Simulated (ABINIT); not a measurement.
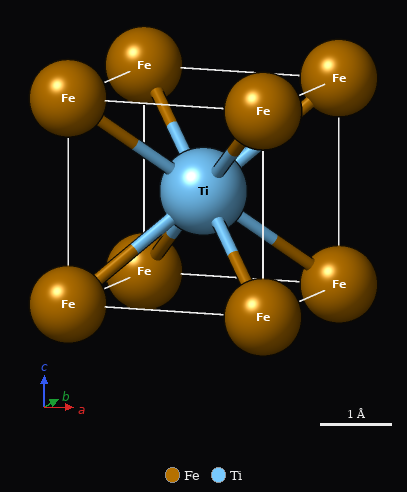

Figure 1. The input geometry (ball-and-stick view of the cell of the calculation, seen slightly off an axis). An atom can appear more than once, as a periodic image. Near neighbours in the periodic cell (some may lie outside the picture): Fe has 8 Ti at 2.58 Å; Ti has 8 Fe at 2.58 Å.

# Run report: TiFe, geometry relaxation (part 1 of 3)

The run: geometry relaxation of TiFe (Pm-3m, 2 atoms in the cell). Method and program: Kohn-Sham DFT of a periodic cell, LDA, PseudoDojo NC SR LDA v0.4.1 standard, spin-polarised (ABINIT 10.8.3).

The structure derives from an entry of the Crystallography Open Database.

Input
```
# Pseudopotentials
pp_dirpath "./"
pseudos "Fe.upf, Ti.upf"

# Structure
acell 5.6238249469 5.6238249469 5.6238249469
rprim
     1.0000000000     0.0000000000     0.0000000000
     0.0000000000     1.0000000000     0.0000000000
     0.0000000000     0.0000000000     1.0000000000
ntypat 2
znucl 26 22
natom 2
typat 1 2
chkprim 0
chksymtnons 0
tolsym 1.0e-6
xred
            0.0            0.0            0.0
            1/2            1/2            1/2

# Plane-wave basis
ecut 46.0
ecutsm 0.5

# k points
kptopt 1
ngkpt 7 7 7
nshiftk 1
shiftk 0.0 0.0 0.0

# Exchange and correlation
ixc 7

# Bands and occupations
nband 19
occopt 3
tsmear 0.00183747

# Spin
nsppol 2
spinat
     0.0000000000     0.0000000000     3.0000000000
     0.0000000000     0.0000000000     1.0000000000

# SCF cycle
nstep 80
tolvrs 1.0e-12

# Output
iomode 3
prteig 0
prtebands 0
prtwf 0
prtden 0

# Relaxation
ionmov 2
optcell 2
ntime 50
tolmxf 2.0e-5
dilatmx 1.08
```

Machine: 4 threads of Intel Xeon (Granite Rapids), 32 GiB of memory available, shared host.

Run as:
```bash
mpirun --bind-to none -np 4 abinit run.abi > log 2>&1
```

The program's output
```
.Version 10.8.3 of ABINIT
 Symmetries : space group Pm -3 m (#221); Bravais cP (primitive cubic)
================================================================================
 Values of the parameters that define the memory need of the present run
     intxc =       0    ionmov =       2      iscf =       7    lmnmax =       6
     lnmax =       6     mgfft =      40  mpssoang =       3    mqgrid =    3001
     natom =       2  nloc_mem =       1    nspden =       2   nspinor =       1
    nsppol =       2      nsym =      48    n1xccc =    2501    ntypat =       2
    occopt =       3   xclevel =       1
       mpw =        3362          nfft =       64000          nkpt =          20
================================================================================
================================================================================

--------------------------------------------------------------------------------
------------- Echo of variables that govern the present computation ------------
--------------------------------------------------------------------------------
 -outvars: echo values of preprocessed input variables --------
            acell      5.6238249469E+00  5.6238249469E+00  5.6238249469E+00 Bohr
              amu      5.58470000E+01  4.78800000E+01
          chkprim           0
      chksymtnons           0
          dilatmx      1.08000000E+00
             ecut      4.60000000E+01 Hartree
           ecutsm      5.00000000E-01 Hartree
           ionmov           2
              ixc           7
         kptrlatt        7    0    0      0    7    0      0    0    7
          kptrlen      3.93667746E+01
            natom           2
            nband          19
            ngfft          40      40      40
             nkpt          20
           nspden           2
           nsppol           2
            nstep          80
             nsym          48
            ntime          50
           ntypat           2
           occopt           3
          optcell           2
           prtden           0
        prtebands           0
           prteig           0
            prtwf           0
          spgroup         221
           spinat      0.0000000000E+00  0.0000000000E+00  3.0000000000E+00
                       0.0000000000E+00  0.0000000000E+00  1.0000000000E+00
           tolmxf      2.00000000E-05
           tolsym      1.00000000E-06
           tolvrs      1.00000000E-12
           tsmear      1.83747000E-03 Hartree
            typat      1  2
           xangst      0.0000000000E+00  0.0000000000E+00  0.0000000000E+00
                       1.4879999990E+00  1.4879999990E+00  1.4879999990E+00
            xcart      0.0000000000E+00  0.0000000000E+00  0.0000000000E+00
                       2.8119124735E+00  2.8119124735E+00  2.8119124735E+00
             xred      0.0000000000E+00  0.0000000000E+00  0.0000000000E+00
                       5.0000000000E-01  5.0000000000E-01  5.0000000000E-01
            znucl       26.00000   22.00000

================================================================================

 chkinp: Checking input parameters for consistency.

================================================================================
== DATASET  1 ==================================================================

--- !DatasetInfo
iteration_state: {dtset: 1, }
dimensions: {natom: 2, nkpt: 20, mband: 19, nsppol: 2, nspinor: 1, nspden: 2, mpw: 3362, }
cutoff_energies: {ecut:  46.0, pawecutdg:  -1.0, }
electrons: {nelect:   2.80000000E+01, charge:   0.00000000E+00, occopt:   3.00000000E+00, tsmear:   1.83747000E-03, }
meta: {optdriver: 0, ionmov: 2, optcell: 2, iscf: 7, paral_kgb: 0, }
...

 Exchange-correlation functional for the present dataset will be:
  LDA: Perdew-Wang 92 LSD fit to Ceperley-Alder data - ixc=7
  J.P.Perdew and Y.Wang, PRB 45, 13244 (1992)

 Real(R)+Recip(G) space primitive vectors, cartesian coordinates (Bohr,Bohr^-1):
 R(1)=  5.6238249  0.0000000  0.0000000  G(1)=  0.1778149  0.0000000  0.0000000
 R(2)=  0.0000000  5.6238249  0.0000000  G(2)=  0.0000000  0.1778149  0.0000000
 R(3)=  0.0000000  0.0000000  5.6238249  G(3)=  0.0000000  0.0000000  0.1778149
 Unit cell volume ucvol=  1.7786700E+02 bohr^3
 Angles (23,13,12)=  9.00000000E+01  9.00000000E+01  9.00000000E+01 degrees

 getcut: wavevector=  0.0000  0.0000  0.0000  ngfft=  40  40  40
         ecut(hartree)=     53.654   => boxcut(ratio)=   2.15705

--- Pseudopotential description ------------------------------------------------
- pspini: atom type   1  psp file is ./Fe.upf
  26.00000  16.00000  180309                  znucl, zion, pspdat
12 -1012 2 -1 1408                            pspcod,pspxc,lmax,lloc,mmax
     nproj     2     2     2

- pspini: atom type   2  psp file is ./Ti.upf
  22.00000  12.00000  180309                  znucl, zion, pspdat
12 -1012 2 -1 1568                            pspcod,pspxc,lmax,lloc,mmax
     nproj     2     2     2

   8.39689368E+02                                ecore*ucvol(ha*bohr**3)
--------------------------------------------------------------------------------

================================================================================

=== [ionmov= 2] Broyden-Fletcher-Goldfarb-Shanno method (forces)
================================================================================

--- Iteration: ( 1/50) Internal Cycle: (1/1)
--------------------------------------------------------------------------------

---SELF-CONSISTENT-FIELD CONVERGENCE--------------------------------------------

--- !BeginCycle
iteration_state: {dtset: 1, itime: 1, icycle: 1, }
solver: {iscf: 7, nstep: 80, nline: 4, wfoptalg: 0, }
tolerances: {tolvrs: 1.00E-12, }
...

     iter   Etot(hartree)      deltaE(h)  residm     vres2   difmagsph maxmagsph
 ETOT  1  -184.33400176039    -1.843E+02 2.953E-01 3.621E+02 1.028E+00 1.028E+00
 ETOT  2  -182.26624114785     2.068E+00 5.525E-02 2.746E+04 7.898E-01 2.379E-01
 ETOT  3  -184.16117065528    -1.895E+00 1.776E-02 5.253E+03 3.498E-01 5.877E-01
 ETOT  4  -184.54669262910    -3.855E-01 1.459E-02 9.893E+02 1.459E-01 7.230E-01
 ETOT  5  -184.61179337773    -6.510E-02 4.329E-03 1.276E+02 1.344E-01 5.887E-01
 ETOT  6  -184.61605166559    -4.258E-03 4.065E-03 7.673E+01 7.419E-02 5.145E-01
 ETOT  7  -184.62209195631    -6.040E-03 2.167E-03 4.049E+00 6.204E-02 4.524E-01
 ETOT  8  -184.62270486292    -6.129E-04 9.732E-04 1.994E+00 1.395E-01 3.129E-01
 ETOT  9  -184.62268730327     1.756E-05 2.101E-03 6.025E+00 1.649E-01 1.480E-01
 ETOT 10  -184.62323222409    -5.449E-04 5.542E-04 1.763E-01 1.292E-01 1.875E-02
 ETOT 11  -184.62324851943    -1.630E-05 1.830E-03 1.877E-03 1.468E-02 4.071E-03
 ETOT 12  -184.62324879305    -2.736E-07 4.298E-04 1.067E-04 1.523E-03 2.548E-03
 ETOT 13  -184.62324883898    -4.593E-08 1.319E-03 1.052E-06 1.872E-03 6.765E-04
 ETOT 14  -184.62324884248    -3.501E-09 4.406E-04 2.331E-07 5.226E-04 1.540E-04
 ETOT 15  -184.62324884288    -3.999E-10 8.318E-04 1.988E-07 7.063E-05 8.335E-05
 ETOT 16  -184.62324884299    -1.072E-10 5.197E-04 1.831E-10 6.680E-05 1.655E-05
 ETOT 17  -184.62324884300    -8.953E-12 7.863E-04 1.848E-10 1.161E-05 4.941E-06
 ETOT 18  -184.62324884300    -3.524E-12 5.582E-04 2.985E-11 2.209E-06 2.732E-06
 ETOT 19  -184.62324884300     3.354E-12 8.061E-04 9.212E-13 2.245E-06 4.872E-07

 At SCF step   19       vres2   =  9.21E-13 < tolvrs=  1.00E-12 =>converged.

 Cartesian components of stress tensor (hartree/bohr^3)
  sigma(1 1)=  5.89122716E-04  sigma(3 2)=  0.00000000E+00
  sigma(2 2)=  5.89122716E-04  sigma(3 1)=  0.00000000E+00
  sigma(3 3)=  5.89122716E-04  sigma(2 1)=  0.00000000E+00

--- !ResultsGS
iteration_state: {dtset: 1, itime: 1, icycle: 1, }
comment   : Summary of ground state results
lattice_vectors:
- [  5.6238249,   0.0000000,   0.0000000, ]
- [  0.0000000,   5.6238249,   0.0000000, ]
- [  0.0000000,   0.0000000,   5.6238249, ]
lattice_lengths: [   5.62382,    5.62382,    5.62382, ]
lattice_angles: [ 90.000,  90.000,  90.000, ] # degrees, (23, 13, 12)
lattice_volume:   1.7786700E+02
convergence: {deltae:  3.354E-12, res2:  9.212E-13, residm:  8.061E-04, diffor: null, }
etotal    :  -1.84623249E+02
entropy   :   0.00000000E+00
fermie    :   4.44240074E-01
cartesian_stress_tensor: # hartree/bohr^3
- [  5.89122716E-04,   0.00000000E+00,   0.00000000E+00, ]
- [  0.00000000E+00,   5.89122716E-04,   0.00000000E+00, ]
- [  0.00000000E+00,   0.00000000E+00,   5.89122716E-04, ]
pressure_GPa:  -1.7333E+01
xred      :
- [  0.0000E+00,   0.0000E+00,   0.0000E+00, Fe]
- [  5.0000E-01,   5.0000E-01,   5.0000E-01, Ti]
cartesian_forces: # hartree/bohr
- [ -0.00000000E+00,  -0.00000000E+00,  -0.00000000E+00, ]
- [ -0.00000000E+00,  -0.00000000E+00,  -0.00000000E+00, ]
force_length_stats: {min:   0.00000000E+00, max:   0.00000000E+00, mean:   0.00000000E+00, }
...

 Integrated electronic and magnetization densities in atomic spheres:
 ------------------------------------------------------------------------------------------------------------
 Radius=ratsph(iatom), smearing ratsm=  0.0000. Diff(up-dn)=approximate z local magnetic moment.
    Atom    Radius    up_density   dn_density  Total(up+dn)  Diff(up-dn)
    1 Fe   2.00000     7.084681     7.084680     14.169361     0.000000
    2 Ti   2.00000     4.762924     4.762925      9.525849    -0.000000
 ------------------------------------------------------------------------------------------------------------
  Sum:                11.847605    11.847605     23.695210     0.000000
 Total magnetization (from the atomic spheres):                0.000000
 Total magnetization (exact up - dn):                          0.000000

---OUTPUT-----------------------------------------------------------------------

 Cartesian coordinates (xcart) [bohr]
  0.00000000000000E+00  0.00000000000000E+00  0.00000000000000E+00
  2.81191247345000E+00  2.81191247345000E+00  2.81191247345000E+00
 Reduced coordinates (xred)
  0.00000000000000E+00  0.00000000000000E+00  0.00000000000000E+00
  5.00000000000000E-01  5.00000000000000E-01  5.00000000000000E-01
 Cartesian forces (fcart) [Ha/bohr]; max,rms= 0.00000E+00 0.00000E+00 (free atoms)
 -0.00000000000000E+00 -0.00000000000000E+00 -0.00000000000000E+00
 -0.00000000000000E+00 -0.00000000000000E+00 -0.00000000000000E+00
 Gradient of E wrt nuclear positions in reduced coordinates (gred)
  0.00000000000000E+00  0.00000000000000E+00  0.00000000000000E+00
  0.00000000000000E+00  0.00000000000000E+00  0.00000000000000E+00
 Scale of Primitive Cell (acell) [bohr]
  5.62382494690000E+00  5.62382494690000E+00  5.62382494690000E+00
 Real space primitive translations (rprimd) [bohr]
  5.62382494690000E+00  0.00000000000000E+00  0.00000000000000E+00
  0.00000000000000E+00  5.62382494690000E+00  0.00000000000000E+00
  0.00000000000000E+00  0.00000000000000E+00  5.62382494690000E+00
 Unitary Cell Volume (ucvol) [Bohr^3]=  1.77867000680054E+02
 Angles (23,13,12)= [degrees]
  9.00000000000000E+01  9.00000000000000E+01  9.00000000000000E+01
 Lengths [Bohr]
  5.62382494690000E+00  5.62382494690000E+00  5.62382494690000E+00
 Stress tensor in cartesian coordinates (strten) [Ha/bohr^3]
  5.89122716421950E-04  0.00000000000000E+00  0.00000000000000E+00
  0.00000000000000E+00  5.89122716421975E-04  0.00000000000000E+00
  0.00000000000000E+00  0.00000000000000E+00  5.89122716421982E-04
 Total energy (etotal) [Ha]= -1.84623248842996E+02

--- Iteration: ( 2/50) Internal Cycle: (1/1)
--------------------------------------------------------------------------------

---SELF-CONSISTENT-FIELD CONVERGENCE--------------------------------------------

--- !BeginCycle
iteration_state: {dtset: 1, itime: 2, icycle: 1, }
solver: {iscf: 7, nstep: 80, nline: 4, wfoptalg: 0, }
tolerances: {tolvrs: 1.00E-12, }
...
```
